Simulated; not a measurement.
# Lattice dynamics of ZnS (F-43m)

Task: relax ZnS (F-43m), then find its harmonic phonons.

Method: DFT PBE, scalar-relativistic, plane waves, PAW.

Experimental background.

For ZnS, sphalerite (zinc blende) (untreated commercial multispectral-grade CVD/HIP polycrystalline window), “On the Surface Hardening of Zinc Sulfide Windows by Gallium Sulfide” (2024, pmc:11595366) gives, by powder X-ray diffraction: lattice constant a (cubic a, untreated; bracketed figure appears to be the next digit …) 5.411 Å [commercial polycrystalline ceramic window; bracketed digit ambiguous (next digit or …].

For ZnS, zincblende (literature value, sample not described, 19 K), “Electronic, vibrational, and thermodynamic properties of ZnS (zincblende and rocksalt structure)” (2009, arxiv:0911.5022) quotes earlier work: band gap (direct gap E0 at Gamma) 3.85 eV [literature value at 19 K; includes electron-phonon renormalization, which the paper puts …].

Most raw output is cut from this account.

The database entry behind the starting cell differs from later determinations by our own check (about 0.1 % short), so it need not match the best structure at ambient conditions.

### Step 1. Starting point

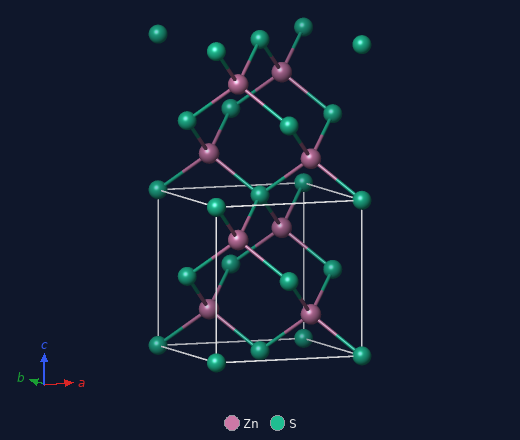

The starting structure, seen slightly off an axis (zinc pink, sulfur teal). 1×1×2 cells are drawn. This picture shows the conventional cell, with its axes. Bonds to atoms that aren't drawn are left out. Some periodic images of atoms are drawn too.

### Step 2. Relaxation

The cell and atoms are relaxed, since residual forces and stress would shift the frequencies.

input.yaml reads:

```yaml
crystal:
  lattice:
    - [0.0, 2.702, 2.702]
    - [2.702, 0.0, 2.702]
    - [2.702, 2.702, 0.0]
  atoms:
    - { symbol: Zn, position: [0.25, 0.25, 0.25] }
    - { symbol: S, position: [0.0, 0.0, 0.0] }
kpoints:
  mp_grid: { grid: [8, 8, 8] }
hamiltonian:
  xc: pbe
scf:
  occupations: { method: gaussian, width: 0.02 }
output:
  forces: true
  stress: true
  eigenvalues: true
relax:
  adjacent_minimum: "off"
  f_tol: 0.005
  max_steps: 80
  cell: { stress_tol: 0.05 }
```

On the command line:

```
> dft run input.yaml --threads 4 --pin off --max-ram 8192MiB --backend cpu --events-out ev --progress --plain --runs-dir out
```

Elapsed: 7.4 s, on 4 threads of Intel Xeon at 2.50GHz (Skylake/Cascade Lake), shared host; peak memory 0.36 GiB; 19 s of CPU time.

The steps of the relaxation:

| step | energy less that of the first step (eV) | largest force component (eV/Å) | pressure (GPa) | volume (Å³) |
| --- | --- | --- | --- | --- |
| 1 | 0.0000 | 0.0000 | 1.60 | 39.45 |
| 2 | -0.0033 | 0.0000 | 0.68 | 39.94 |
| 3 | -0.0039 | 0.0000 | 0.02 | 40.31 |
| 4* | -0.0043 | 0.0000 | 0.02 | 40.31 |

Relaxation steps marked * repeat the geometry before them on a plane-wave basis chosen anew for their cell, so energy and pressure can jump there.

Forces are held to the 24 operations that the run works with; a distortion that breaks them can't arise in this run.

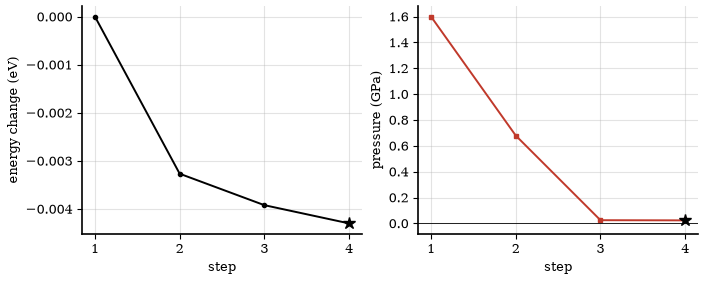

Energy and pressure along the relaxation. Stars mark steps on a basis chosen anew.

```csv
"conventional cell, symmetrised",before,after,change
a (Å),5.404,5.443,+0.7 %
b (Å),5.404,5.443,+0.7 %
c (Å),5.404,5.443,+0.7 %
volume (Å³/atom),19.73,20.16,+2.2 %
```

Final coordinates:

```xyz
2
Lattice="0.0000 2.7215 2.7215 2.7215 0.0000 2.7215 2.7215 2.7215 0.0000" Properties=species:S:1:pos:R:3 pbc="T T T"
Zn    1.3607    1.3607    1.3607
S     0.0000    0.0000    0.0000
```

This step gave:

```
pressure           : 0.02341 GPa
gap on the k-mesh  : 2.016 eV
volume per atom    : 20.16 Å³
direct gap on mesh : 2.016 eV
```

In this step the volume went from 19.73 to 20.16 Å³/atom.

### Step 3. Relaxing to small forces for the phonons

Phonons need a cell at rest on their own settings, so the relaxation is repeated with tight tolerances on forces and stress, using the mesh and the filling of the phonon run that follows.

input.yaml, the sections that differ from step 2:

```yaml
crystal:
  lattice:
    - [0.0, 2.7214990603, 2.7214990603]
    - [2.7214990603, 0.0, 2.7214990603]
    - [2.7214990603, 2.7214990603, 0.0]
  atoms:
    - { symbol: Zn, position: [0.25, 0.25, 0.25] }
    - { symbol: S, position: [0.0, 0.0, 0.0] }
scf:
  occupations: { method: fixed }
relax:
  adjacent_minimum: "off"
  f_tol: 0.001
  max_steps: 60
  cell: { stress_tol: 0.01 }
# kpoints, hamiltonian, output: as in step 2
```

Elapsed: 6.5 s, on 4 threads; peak memory 0.36 GiB; 18 s of CPU time.

Little changed from the start: no atom moved by 0.005 Å and no cell edge by 0.1 %.

Numbers from this step:

```
pressure           : 1.47e-4 GPa
gap on the k-mesh  : 2.015 eV
direct gap on mesh : 2.015 eV
```

The forces vanish by symmetry and the pressure is 0.000 GPa, within the tolerances set. The cell now holds 20.16 Å³/atom.

### Step 4. Linear response at the zone centre

The zone centre is the only wavevector solved here; it holds the modes that light can see, as far as symmetry allows. The response to a homogeneous field gives the Born charges and the dielectric tensor.

input.yaml, the sections that differ from step 3:

```yaml
crystal:
  lattice:
    - [0.0, 2.7218044888, 2.7218044888]
    - [2.7218044888, 0.0, 2.7218044888]
    - [2.7218044888, 2.7218044888, 0.0]
  atoms:
    - { symbol: Zn, position: [0.25, 0.25, 0.25] }
    - { symbol: S, position: [0.0, 0.0, 0.0] }
output:
  eigenvalues: true
phonons:
  method: dfpt
  dielectric: true
  rigid_motions: translations
# kpoints, hamiltonian, scf: as in step 3
# relax: removed
```

Run time: 37 s. Hardware: 4 threads; peak memory 0.54 GiB.

This step gave:

| Quantity | Value |
| --- | --- |
| sum-rule residual before enforcement | 3.79e-4 eV/Å² |
| miss of the charge sum rule | 4.23e-4 e |
| estimated error of the dielectric tensor | 0.01594 |
| estimated error of the Born charges | 0.01271 e |
| point group | -43m |
| highest optical mode at the zone centre (no LO-TO term) | 260.0 cm⁻¹ |
| lowest optical zone-centre mode | 260.0 cm⁻¹ |
| mean high-frequency dielectric constant | 5.948 |
| largest Born charge (third of the trace) | 2.024 e |
| mean static dielectric constant | 9.383 |
| top of the zone-centre spectrum with the field | 326.6 cm⁻¹ |

Without the LO-TO term. Patterns of degenerate modes are one choice out of their space. Modes at Γ, with each element's share of the kinetic energy:

| mode | frequency (cm⁻¹) | symmetry | Zn % | S % |
| --- | --- | --- | --- | --- |
| 1 | 0.0 | acoustic | 67 | 33 |
| 2 | 0.0 | acoustic | 67 | 33 |
| 3 | 0.0 | acoustic | 67 | 33 |
| 4 | 260.0 | T2 | 33 | 67 |
| 5 | 260.0 | T2 | 33 | 67 |
| 6 | 260.0 | T2 | 33 | 67 |

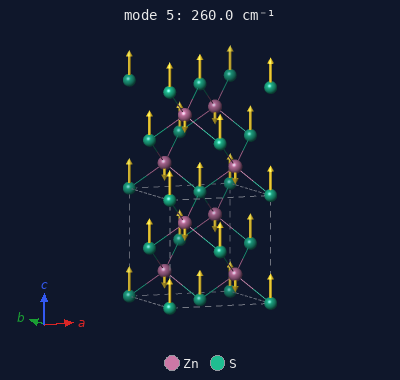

Displacement patterns of mode 5 at Γ; arrows are exaggerated. Bonds to atoms that aren't drawn are left out. 1×1×2 conventional cells are drawn. Some periodic images of atoms are drawn too.

Optical modes at the zone centre, without and with the macroscopic field of the longitudinal modes; each column is sorted by frequency, so a row need not hold one and the same mode. Modes with and without the field, by row:

```csv
rank among optical modes,no field (cm⁻¹),"q along (1, 0, 0) (cm⁻¹)"
1,260,260
2,260,260
3,260,326.6
```

Born charge (rows field, columns displacement) (e), principal values of the symmetric part by kind of site:

```
atom  atoms with these values    low  middle   high   mean
 Zn1                        1   2.02    2.02   2.02   2.02
  S2                        1  -2.02   -2.02  -2.02  -2.02
```

In full for Zn1:

```
2.02 0.00 0.00
0.00 2.02 0.00
0.00 0.00 2.02
```

High-frequency dielectric tensor:

```
5.95 0.00 0.00
0.00 5.95 0.00
0.00 0.00 5.95
```

Static dielectric tensor (ions relaxed, fixed cell):

```
9.38 0.00 0.00
0.00 9.38 0.00
0.00 0.00 9.38
```

Transverse modes. Infrared lines, with heights relative to the strongest:

```
position (cm⁻¹)  label  relative intensity
            260     T2                 100
```

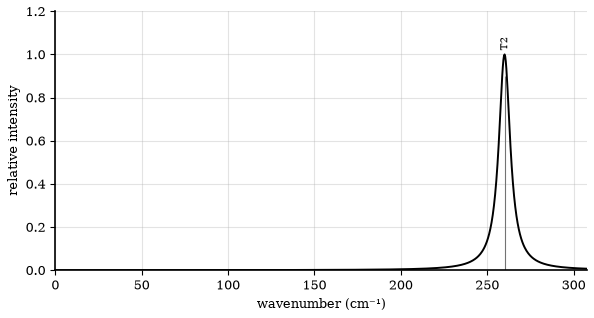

The infrared spectrum, broadened with Lorentzians of width 8 cm⁻¹; bars mark the lines.

Before it was imposed, the acoustic sum rule was missed by 3.8e-4 eV/Å² and the charge sum rule by 4.2e-4 e. Small misses are needed for a sound result but don't prove that mesh and cutoff are converged. The lowest optical mode is real, 260 cm⁻¹.

The log warns of the k mesh: “the force constants stand on the 8×8×8 k-mesh, whose period is 12.78 times the interband length at k = (0.0000, 0.0000, 0.0000), direct gap 2.015 eV, under 14: take them and everything formed from them as unconverged”.

### Step 5. Outcome

```yaml
space_group_after_relaxation_within_0p01_a: F-43m
volume_per_atom: 20.2 Å³
gap_on_the_k_mesh: 2.01 eV
highest_optical_mode_at_the_zone_centre_no_lo_to_term: 260 cm⁻¹
top_of_the_zone_centre_spectrum_with_the_field: 327 cm⁻¹
lowest_optical_zone_centre_mode: 260 cm⁻¹
mean_high_frequency_dielectric_constant: 5.95
mean_static_dielectric_constant: 9.38
largest_born_charge_third_of_the_trace: 2.02 e
imaginary_modes_at_gamma_the_only_wavevector_solved: none
```

What this shows: The structure is stable against zone-centre distortions, since no mode there is imaginary; other wavevectors were not solved, so zone-boundary instabilities are untested. Without the field, the optical modes at Γ form one degenerate level at 260 cm⁻¹. No dispersion was computed. The highest mode in this list at Γ, 260.0 cm⁻¹, has its largest share on S (67 % of the kinetic energy). With the macroscopic field of the longitudinal modes the top of the zone-centre spectrum lies at 327 cm⁻¹, against 260 cm⁻¹ without it. Lattice motion raises the mean dielectric constant from 5.948 to 9.383. The strongest infrared line is at 260 cm⁻¹. With the field response the log warns that the k mesh is coarse for the force constants too, so the frequencies may not be converged. These are harmonic frequencies at zero temperature: anharmonic shifts, linewidths and thermal expansion are left out.

Comparison with the measured values:

| quantity | measured | PBE, PAW |
| --- | --- | --- |
| lattice constant a (Å) | 5.411 | 5.444 (+0.6 %) |
| band gap (direct gap) (eV) | 3.85 | 2.01 (-1.84 eV) |

Measured values from pmc:11595366 (2024) and arxiv:0911.5022 (2009).

**Verdict.** The lattice constant a is off by +0.6 %: good agreement. The band gap is off by -1.84 eV: a clear miss. Local and semilocal functionals usually give gaps below the measured ones. Zero-point and thermal motion shift the measured gap. The grades are ours: good and fair within 0.7 and 1.5 % for the lattice constant a. For lattice constants the calculation has a static lattice, without zero-point motion or thermal expansion. As a rule both would widen the computed cell, so the excess over experiment is if anything larger than shown.

[Logs are printed without paths, hosts, clocks, repeated set-up lines and the standing remarks that a program may print on its own settings, such as how far it seeks lower states.]

[Hosts, paths, dates, database ids (printed as entryN), source tags and the programs' standing remarks are cut or masked in the printed files.]
